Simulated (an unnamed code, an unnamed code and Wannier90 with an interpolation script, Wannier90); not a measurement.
# G0W0 band structure of BaTiO3 (Barioperovskite), part 2 of 3

Aim: the G0W0 bands of BaTiO3 (Barioperovskite) along the symmetry lines, with the gap off the mesh.

unnamed code; LDA, Wannier functions and G0W0, plane waves, PAW. Known limits of the many-body steps: not at the basis limit; no spin-orbit coupling; coarse k mesh.

So far. Step 2 (LDA bands): The gap is indirect, with the least direct gap 0.16 eV higher.

### 4. Wannier functions by Wannier90 (O:2p Ti:3d) on 8×8×8

Localised functions give a small Hamiltonian that interpolates between mesh points at no cost.

This step: maximally localised Wannier functions from the overlaps of LDA states (plane waves, PAW).

w.win reads:

```
num_iter = 1200
conv_tol = 1.0e-8
conv_window = 5
dis_num_iter = 4000
dis_conv_tol = 1.0e-8
dis_mix_ratio = 0.7
write_hr = true
use_ws_distance = false
num_print_cycles = 50
! dft wannier90 interface
! projections by site (counted from 0) and shell: 2 2P, 3 2P, 4 2P, 1 3D
! states of the run's bands (counted from 1): 1-31
num_bands = 31
num_wann  = 14
dis_win_min = 5.25
dis_win_max = 18.61
dis_froz_min = 5.25
dis_froz_max = 13.99
guiding_centres = true

begin unit_cell_cart
Ang
                   3.9855                      0.0                      0.0
                      0.0                   2.8369                  2.84515
                      0.0                  -2.8369                  2.84515
end unit_cell_cart

begin atoms_frac
Ba                       0.0                      0.0                      0.0
Ti                       0.5                   0.5124                   0.5124
O                        0.0                   0.4874                   0.4874
O                        0.5                  0.50524                  0.99184
O                        0.5                  0.99184                  0.50524
end atoms_frac

mp_grid = 8 8 8

[... the mesh's points ...]
```

The run is started by

```console
$ OMP_NUM_THREADS=1 mpirun -n 8 wannier90.x w > wannier90.x.log
```

The log of the run:

```text
TEM
                                    ------

                              Lattice Vectors (Ang)
                    a_1     3.985500   0.000000   0.000000
                    a_2     0.000000   2.836900   2.845150
                    a_3     0.000000  -2.836900   2.845150

                   Unit Cell Volume:      64.33718  (Ang^3)

                        Reciprocal-Space Vectors (Ang^-1)
                    b_1     1.576511   0.000000  -0.000000
                    b_2    -0.000000   1.107403   1.104192
                    b_3     0.000000  -1.107403   1.104192

 *----------------------------------------------------------------------------*
 |   Site       Fractional Coordinate          Cartesian Coordinate (Ang)     |
 +----------------------------------------------------------------------------+
 | ba   1   0.00000   0.00000   0.00000   |    0.00000   0.00000   0.00000    |
 | ti   1   0.50000   0.51240   0.51240   |    1.99275   0.00000   2.91571    |
 | o    1   0.00000   0.48740   0.48740   |    0.00000  -0.00000   2.77345    |
 | o    2   0.50000   0.50524   0.99184   |    1.99275  -1.38044   4.25942    |
 | o    3   0.50000   0.99184   0.50524   |    1.99275   1.38044   4.25942    |
 *----------------------------------------------------------------------------*
                                ------------
                                K-POINT GRID
                                ------------

             Grid size =  8 x  8 x  8      Total points =  512

 *---------------------------------- MAIN ------------------------------------*
 |  Number of Wannier Functions               :                14             |
 |  Number of Objective Wannier Functions     :                14             |
 |  Number of input Bloch states              :                31             |
 |  Output verbosity (1=low, 5=high)          :                 1             |
 |  Timing Level (1=low, 5=high)              :                 1             |
 |  Optimisation (0=memory, 3=speed)          :                 3             |
 |  Length Unit                               :               Ang             |
 |  Post-processing setup (write *.nnkp)      :                 F             |
 |  Using Gamma-only branch of algorithms     :                 F             |
 *----------------------------------------------------------------------------*
 *------------------------------- WANNIERISE ---------------------------------*
 |  Total number of iterations                :              1200             |
 |  Number of CG steps before reset           :                 5             |
 |  Trial step length for line search         :             2.000             |
 |  Convergence tolerence                     :         0.100E-07             |
 |  Convergence window                        :                 5             |
 |  Iterations between writing output         :                50             |
 |  Iterations between backing up to disk     :               100             |
 |  Write r^2_nm to file                      :                 F             |
 |  Write xyz WF centres to file              :                 F             |
 |  Write on-site energies <0n|H|0n> to file  :                 F             |
 |  Use guiding centre to control phases      :                 T             |
 |  Use phases for initial projections        :                 F             |
 |  Iterations before starting guiding centres:                 0             |
 |  Iterations between using guiding centres  :                 1             |
 *----------------------------------------------------------------------------*
 *------------------------------- DISENTANGLE --------------------------------*
 |  Using band disentanglement                :                 T             |
 |  Total number of iterations                :              4000             |
 |  Mixing ratio                              :             0.700             |
 |  Convergence tolerence                     :         1.000E-08             |
 |  Convergence window                        :                 3             |
 *----------------------------------------------------------------------------*
 *-------------------------------- PLOTTING ----------------------------------*
 |  Plotting Hamiltonian in WF basis          :                 T             |
 *----------------------------------------------------------------------------*

 *---------------------------------- K-MESH ----------------------------------*
 +----------------------------------------------------------------------------+
 |                    Distance to Nearest-Neighbour Shells                    |
 |                    ------------------------------------                    |
 |          Shell             Distance (Ang^-1)          Multiplicity         |
 |          -----             -----------------          ------------         |
 |             1                   0.195479                      4            |
 |             2                   0.197064                      2            |
 |             3                   0.276048                      2            |
 |             4                   0.276851                      2            |
 |             5                   0.277572                      8            |
[...]
*------------------------------- DISENTANGLE --------------------------------*
 +----------------------------------------------------------------------------+
 |                              Energy  Windows                               |
 |                              ---------------                               |
 |                   Outer:    5.25000  to   18.61000  (eV)                   |
 |                   Inner:    5.25000  to   13.99000  (eV)                   |
 +----------------------------------------------------------------------------+
   Number of target bands to extract:   14

                   Unitarised projection of Wannier functions
                   ------------------------------------------
   A_mn = <psi_m|g_n> --> S = A.A^+ --> U = S^-1/2.A
   In dis_project... done
   Using an inner window (linner = T)
   In dis_proj_froz... done

                   Extraction of optimally-connected subspace
                   ------------------------------------------
 +---------------------------------------------------------------------+<-- DIS
 |  Iter     Omega_I(i-1)      Omega_I(i)      Delta (frac.)           |<-- DIS
 +---------------------------------------------------------------------+<-- DIS
       1      14.88563713      14.83238082       3.591E-03              <-- DIS
       2      14.84129453      14.80810052       2.242E-03              <-- DIS
       3      14.81420792      14.79090062       1.576E-03              <-- DIS
      50      14.71287609      14.71285476       1.449E-06              <-- DIS
     100      14.71278455      14.71278418       2.544E-08              <-- DIS

             <<<      Delta < 1.000E-08  over  3 iterations     >>>
             <<< Disentanglement convergence criteria satisfied >>>

        Final Omega_I    14.71278410 (Ang^2)

 +----------------------------------------------------------------------------+

 Writing checkpoint file w.chk... done

 *------------------------------- WANNIERISE ---------------------------------*
 +--------------------------------------------------------------------+<-- CONV
 | Iter  Delta Spread     RMS Gradient      Spread (Ang^2)            |<-- CONV
 +--------------------------------------------------------------------+<-- CONV

 ------------------------------------------------------------------------------
 Initial State
  WF centre and spread    1  ( -0.000000, -0.000000,  2.746344 )     1.33147410
  WF centre and spread    2  ( -0.000000, -0.000000,  2.764177 )     0.84751919
  WF centre and spread    3  ( -0.000000,  0.000000,  2.775644 )     1.33865601
  WF centre and spread    4  (  1.992750, -1.377202,  4.268902 )     1.10494989
  WF centre and spread    5  (  1.992750, -1.376324,  4.263980 )     1.34450213
  WF centre and spread    6  (  1.992750, -1.395775,  4.261928 )     1.09602992
  WF centre and spread    7  (  1.992750,  1.377202,  4.268902 )     1.10494989
  WF centre and spread    8  (  1.992750,  1.376324,  4.263980 )     1.34450213
  WF centre and spread    9  (  1.992750,  1.395775,  4.261928 )     1.09602992
  WF centre and spread   10  (  1.992750,  0.000000,  2.897052 )     0.96290784
[...]
Sum of centres and spreads ( 21.920250,  0.000000, 48.459654 )    15.21226274

      0     0.152E+02     0.0000000000       15.2122627431       1.05  <-- CONV
        O_D=      0.0012586 O_OD=      0.4982201 O_TOT=     15.2122627 <-- SPRD
 ------------------------------------------------------------------------------
 Cycle:      1
[...]
Sum of centres and spreads ( 21.920250,  0.000000, 48.459665 )    15.15219394

      1    -0.601E-01     0.1103595761       15.1521939359       1.07  <-- CONV
        O_D=      0.0013478 O_OD=      0.4380620 O_TOT=     15.1521939 <-- SPRD
 Delta: O_D=  0.8924582E-04 O_OD= -0.6015805E-01 O_TOT= -0.6006881E-01 <-- DLTA
 ------------------------------------------------------------------------------
 Cycle:     50
[...]
Sum of centres and spreads ( 21.920250,  0.000000, 48.459533 )    15.02299281

     50    -0.588E-08     0.0000565051       15.0229928072       1.91  <-- CONV
        O_D=      0.0006979 O_OD=      0.3095108 O_TOT=     15.0229928 <-- SPRD
 Delta: O_D= -0.1641295E-08 O_OD= -0.4237808E-08 O_TOT= -0.5879102E-08 <-- DLTA
 ------------------------------------------------------------------------------

             <<<     Delta < 1.000E-08  over  5 iterations     >>>
             <<< Wannierisation convergence criteria satisfied >>>

 Final State
[...]
WF centre and spread   10  (  1.992750,  0.000000,  2.897833 )     0.95304233
  WF centre and spread   11  (  1.992750, -0.000000,  2.940264 )     1.00913847
  WF centre and spread   12  (  1.992750, -0.000000,  2.899618 )     0.75927686
  WF centre and spread   13  (  1.992750,  0.000000,  2.930470 )     0.83531222
  WF centre and spread   14  (  1.992750, -0.000000,  2.914693 )     1.01599180
  Sum of centres and spreads ( 21.920250,  0.000000, 48.459532 )    15.02299280

         Spreads (Ang^2)       Omega I      =    14.712784099
        ================       Omega D      =     0.000697858
                               Omega OD     =     0.309510844
    Final Spread (Ang^2)       Omega Total  =    15.022992801
 ------------------------------------------------------------------------------

 Writing checkpoint file w.chk... done

 *---------------------------------------------------------------------------*
 |                               PLOTTING                                    |
 *---------------------------------------------------------------------------*

 All done: wannier90 exiting
```

Hardware: 8 MPI ranks of Arm Neoverse V1, shared host.

Numbers from this step:

```
gauge-invariant spread     : 14.71 Å²
diagonal spread            : 6.98e-4 Å²
off-diagonal spread        : 0.3095 Å²
total spread               : 15.02 Å²
disentanglement steps      : 117
r.m.s. interpolation error : 9.59e-5 eV
r.m.s. error near the gap  : 9.98e-5 eV
```

Near the gap the model misses directly solved bands by 0.1 meV r.m.s. and by 1 meV at most in the window tested. This tests the starting bands, not the corrections carried with them.

Wannier functions, by row:

| function | x (Å) | y (Å) | z (Å) | spread (Å²) | nearest atom | distance (Å) |
| --- | --- | --- | --- | --- | --- | --- |
| 1 | 0 | 0 | 2.747 | 1.318 | O3 | 0.026 |
| 2 | 0 | 0 | 2.763 | 0.822 | O3 | 0.01 |
| 3 | 0 | 0 | 2.776 | 1.324 | O3 | 0.002 |
| 4 | 1.993 | -1.377 | 4.27 | 1.086 | O4 | 0.011 |
| 5 | 1.993 | -1.377 | 4.264 | 1.33 | O4 | 0.006 |
| 6 | 1.993 | -1.396 | 4.262 | 1.077 | O4 | 0.016 |
| 7 | 1.993 | 1.377 | 4.27 | 1.086 | O5 | 0.011 |
| 8 | 1.993 | 1.377 | 4.264 | 1.33 | O5 | 0.006 |
| 9 | 1.993 | 1.396 | 4.262 | 1.077 | O5 | 0.016 |
| 10 | 1.993 | 0 | 2.898 | 0.953 | Ti2 | 0.018 |
| 11 | 1.993 | 0 | 2.94 | 1.009 | Ti2 | 0.025 |
| 12 | 1.993 | 0 | 2.9 | 0.759 | Ti2 | 0.016 |
| 13 | 1.993 | 0 | 2.93 | 0.835 | Ti2 | 0.015 |
| 14 | 1.993 | 0 | 2.915 | 1.016 | Ti2 | 0.001 |

Frozen up to 4.12 eV; above it the model need not follow the bands. Electronic bands along the path, in eV, zero at the valence-band top:

| point | band 17 | band 18 | band 19 | band 20 | band 21 | band 22 | band 23 | band 24 |
| --- | --- | --- | --- | --- | --- | --- | --- | --- |
| Γ | -1.13 | -0.32 | -0.21 | -0.16 | 1.82 | 1.88 | 2.05 | 4.10 |
| Y | -1.65 | -0.88 | -0.84 | -0.10 | 3.55 | 3.61 | 3.96 | 5.02 |
| C0 | -1.65 | -0.88 | -0.84 | -0.10 | 3.55 | 3.61 | 3.96 | 5.02 |
| jump to Σ0 | -1.65 | -0.88 | -0.84 | -0.10 | 3.55 | 3.61 | 3.96 | 5.02 |
| Γ | -1.13 | -0.32 | -0.21 | -0.16 | 1.82 | 1.88 | 2.05 | 4.10 |
| Z | -1.82 | -1.74 | -0.79 | -0.74 | 1.99 | 3.51 | 3.59 | 4.08 |
| A0 | -2.34 | -0.05 | -0.01 | 0.00 | 4.18 | 4.22 | 4.23 | 7.64 |
| jump to E0 | -2.34 | -0.05 | -0.01 | 0.00 | 4.18 | 4.22 | 4.23 | 7.64 |
| T | -2.34 | -0.05 | -0.01 | 0.00 | 4.18 | 4.22 | 4.23 | 7.64 |
| Y | -1.65 | -0.88 | -0.84 | -0.10 | 3.55 | 3.61 | 3.96 | 5.02 |
| jump to Γ | -1.13 | -0.32 | -0.21 | -0.16 | 1.82 | 1.88 | 2.05 | 4.10 |
| S | -1.85 | -1.68 | -0.79 | -0.71 | 2.04 | 3.54 | 3.57 | 4.13 |
| R | -1.70 | -0.85 | -0.84 | -0.05 | 3.57 | 3.58 | 3.97 | 4.88 |
| Z | -1.82 | -1.74 | -0.79 | -0.74 | 1.99 | 3.51 | 3.59 | 4.08 |
| T | -2.34 | -0.05 | -0.01 | 0.00 | 4.18 | 4.22 | 4.23 | 7.64 |

The same for Kohn-Sham, solved directly:

| point | band 17 | band 18 | band 19 | band 20 | band 21 | band 22 | band 23 | band 24 |
| --- | --- | --- | --- | --- | --- | --- | --- | --- |
| Γ | -1.13 | -0.32 | -0.21 | -0.16 | 1.82 | 1.88 | 2.05 | 4.10 |
| Y | -1.65 | -0.88 | -0.84 | -0.10 | 3.55 | 3.61 | 3.96 | 4.97 |
| C0 | -1.65 | -0.88 | -0.84 | -0.10 | 3.55 | 3.61 | 3.96 | 4.97 |
| Σ0 | -1.65 | -0.88 | -0.84 | -0.10 | 3.55 | 3.61 | 3.96 | 4.97 |
| Γ | -1.13 | -0.32 | -0.21 | -0.16 | 1.82 | 1.88 | 2.05 | 4.10 |
| Z | -1.82 | -1.74 | -0.79 | -0.74 | 1.99 | 3.51 | 3.59 | 4.08 |
| A0 | -2.34 | -0.05 | -0.01 | 0.00 | 4.18 | 4.22 | 4.23 | 6.66 |
| E0 | -2.34 | -0.05 | -0.01 | 0.00 | 4.18 | 4.22 | 4.23 | 6.66 |
| T | -2.34 | -0.05 | -0.01 | 0.00 | 4.18 | 4.22 | 4.23 | 6.66 |
| Y | -1.65 | -0.88 | -0.84 | -0.10 | 3.55 | 3.61 | 3.96 | 4.97 |
| Γ | -1.13 | -0.32 | -0.21 | -0.16 | 1.82 | 1.88 | 2.05 | 4.10 |
| S | -1.85 | -1.68 | -0.79 | -0.71 | 2.04 | 3.54 | 3.57 | 4.13 |
| R | -1.70 | -0.85 | -0.84 | -0.05 | 3.57 | 3.58 | 3.97 | 4.83 |
| Z | -1.82 | -1.74 | -0.79 | -0.74 | 1.99 | 3.51 | 3.59 | 4.08 |

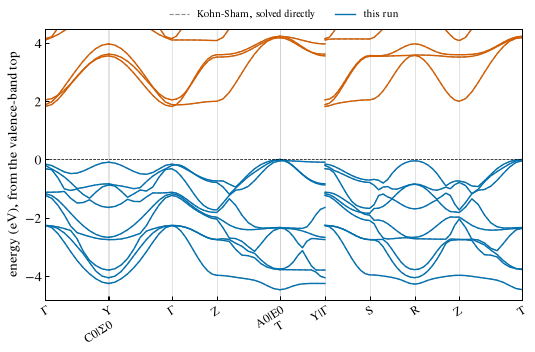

Electronic bands along the path; lines of filled and empty bands in two colours; dashed: Kohn-Sham, solved directly.

[end of part 2 of 3]

[Paths, hosts, dates, memory and timing lines, banners, echoed tables and standing remarks are left out of the program output.]

[Logs are printed without paths, hosts, clocks, repeated set-up lines and the standing remarks that a program may print on its own settings, such as how far it seeks lower states.]

[Runs of the session that timed out or met a known fault of the program may be left out.]

[Hosts, paths, dates, database ids (printed as entryN), source tags and the programs' standing remarks are cut or masked in the printed files.]
